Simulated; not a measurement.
# Electron bands of BaHfO₃ by LDA and PBEsol

BaHfO₃ (space group P4mm, No. 99), a = 4.170 Å and c = 4.170 Å. The same cell and path were run with LDA and PBEsol. Each set has its zero at its own valence-band top.

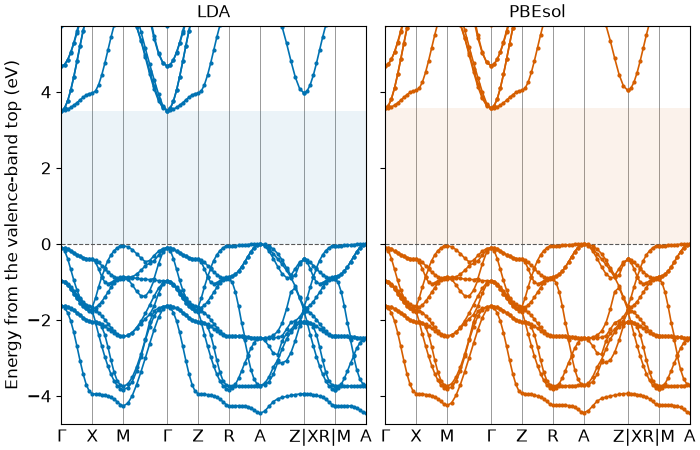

| functional | gap on the path (eV) | smallest vertical gap (eV) | valence top | conduction bottom |
| --- | --- | --- | --- | --- |
| LDA | 3.51 | 3.60 | A | Γ |
| PBEsol | 3.57 | 3.66 | A | Γ |

PBEsol gives the widest gap on this path, 3.57 eV, and LDA the narrowest, 3.51 eV: 0.06 eV apart. Both band edges stay at the same points. No spin–orbit coupling is included, which for Hf changes the bands noticeably. The run says nothing on whether this crystal structure is the stable one.

Values given without a source come from calculations.

What the underlying runs cost (SCF, bands and DOS, BaHfO3, 5 atoms, k-mesh 6×6×6, cutoff 420 eV, dense mesh 10×10×10), all on 2 threads of Arm Neoverse V1, shared host:

| level | wall time |
| --- | --- |
| LDA | 37 s |
| PBEsol | 36 s |
